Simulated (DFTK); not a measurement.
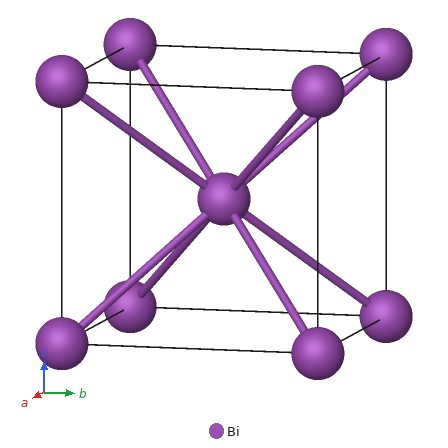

System: Bi, space group Im-3m (No. 229). The picture shows the conventional cell.

Input file:
```
using DFTK
using PseudoPotentialData
using Unitful, UnitfulAtomic
using LinearAlgebra, Printf
include("save.jl")
disable_threading()

lines     = readlines("Bi.xyz")
cell_ang  = reshape(parse.(Float64, split(match(r"Lattice=\"([^\"]+)\"", lines[2])[1])), 3, 3)
lattice   = austrip(1u"Å") * cell_ang
symbols   = [Symbol(split(l)[1]) for l in lines[3:end]]
positions = [round.(cell_ang \ parse.(Float64, split(l)[2:4]); digits=9) for l in lines[3:end]]
pseudopotentials = PseudoFamily("cp2k.nc.sr.pbe.v0_1.semicore.gth")
elements = Dict(s => ElementPsp(s, pseudopotentials) for s in unique(symbols))
atoms    = [elements[s] for s in symbols]

build_model(lattice, positions; symmetries=true) =
    model_DFT(lattice, atoms, positions;
              functionals=PBEsol(),
              temperature=austrip(0.05u"eV"),
              smearing=Smearing.FermiDirac(),
              symmetries)
Ecut  = 39.0  # hartree
kgrid = [7, 7, 7]
tol   = 1e-6
to_GPa = ustrip(uconvert(u"GPa", 1u"hartree/bohr^3"))

results["points"] = []
for scale in [0.94, 0.96, 0.98, 1.0, 1.02, 1.04, 1.06]
    println("\n=== scale = ", scale)
    model = build_model(cbrt(scale) * lattice, positions)
    basis = PlaneWaveBasis(model; Ecut, kgrid)
    t0 = time()
    scfres = self_consistent_field(basis;
                                   tol,
                                   nbandsalg=AdaptiveBands(model; n_bands_converge=12))
    seconds = time() - t0
    @printf "SCF: %d iterations, %.1f s\n" scfres.n_iter seconds
    forces = compute_forces_cart(scfres)
    stress = compute_stresses_cart(scfres)
    @printf "V = %.5f Å^3  F = %.8f Ha  max force = %.5f eV/Å  p = %.4f GPa\n" ustrip(auconvert(u"Å^3", model.unit_cell_volume)) scfres.energies.total ustrip(auconvert(u"eV/Å", maximum(norm, forces))) (-tr(stress) / 3 * to_GPa)
    push!(results["points"], save_scf!(scfres; forces, stress, d=Dict{String,Any}("seconds" => seconds, "n_matvec" => get(scfres, :n_matvec, 0))))
end

# third-order Birch-Murnaghan fit in x = V^(-2/3)
V = [0.94, 0.96, 0.98, 1.0, 1.02, 1.04, 1.06] * abs(det(lattice))
E = [p["total"] for p in results["points"]]
x = V .^ (-2 / 3)
c = [x .^ 0 x x .^ 2 x .^ 3] \ E
Δ = c[3]^2 - 3c[2] * c[4]
if Δ > 0
    x0 = (-c[3] + sqrt(Δ)) / 3c[4]
    B0 = 4 / 9 * x0^(7 / 2) * (2c[3] + 6c[4] * x0)
    @printf "V0 = %.4f Å^3  B0 = %.2f GPa\n" ustrip(auconvert(u"Å^3", x0^(-3 / 2))) B0 * to_GPa
end
```

Run as:
```bash
julia --threads=1 run.jl
```

Computed with DFTK 0.8.2: plane-wave DFT, no spin polarisation; energies at scaled volumes of the given cell, shape and fractions fixed, counted from the fit's minimum, third-order Birch-Murnaghan fit. Level: PBEsol.

k mesh 7×7×7; occupations Fermi–Dirac; smearing width 0.05 eV; potentials cp2k.nc.sr.pbe.v0_1.semicore.gth; wave cutoff 1061 eV.

What does the calculation give for the energy and pressure against volume? The volume takes the values 29.25, 29.87, 30.49, 31.12, 31.74, 32.36, 32.98 Å³/atom.

A third-order Birch–Murnaghan fit gives V0 = 30.78 Å³/atom, B0 = 59.3 GPa and B′ = 4.6. The energy is 15.48 meV/atom at volume 29.25 Å³/atom and 25.68 meV/atom at 32.98 Å³/atom; the lowest computed point is at volume 30.49 Å³/atom (0.48 meV/atom), in a single well. The pressure falls from 3.26 GPa at volume 29.25 Å³/atom to −3.62 GPa at 32.98 Å³/atom, and changes sign near 30.72 Å³/atom.

| volume (Å³/atom) | energy (meV/atom) | pressure (GPa) |
| --- | --- | --- |
| 29.25 | 15.48 | 3.26 |
| 29.87 | 5.25 | 1.77 |
| 30.49 | 0.48 | 0.44 |
| 31.12 | 0.68 | −0.76 |
| 31.74 | 5.23 | −1.82 |
| 32.36 | 13.71 | −2.78 |
| 32.98 | 25.68 | −3.62 |

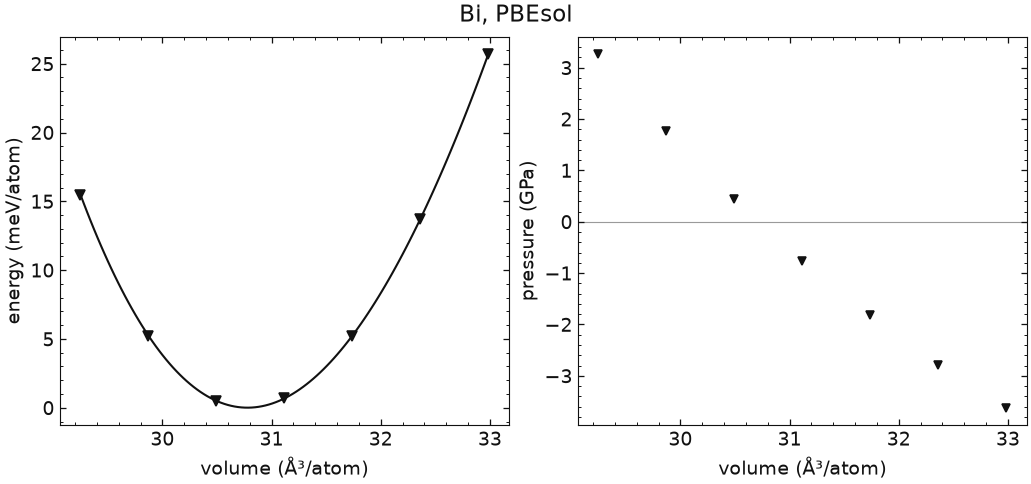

Limits of the calculation: spin-orbit coupling left out, heavy elements.

Run time: the PBEsol equation of state behind this needed 4.7 min on one thread of Intel Xeon Platinum 8259CL (Skylake/Cascade Lake). The host was shared with other jobs.
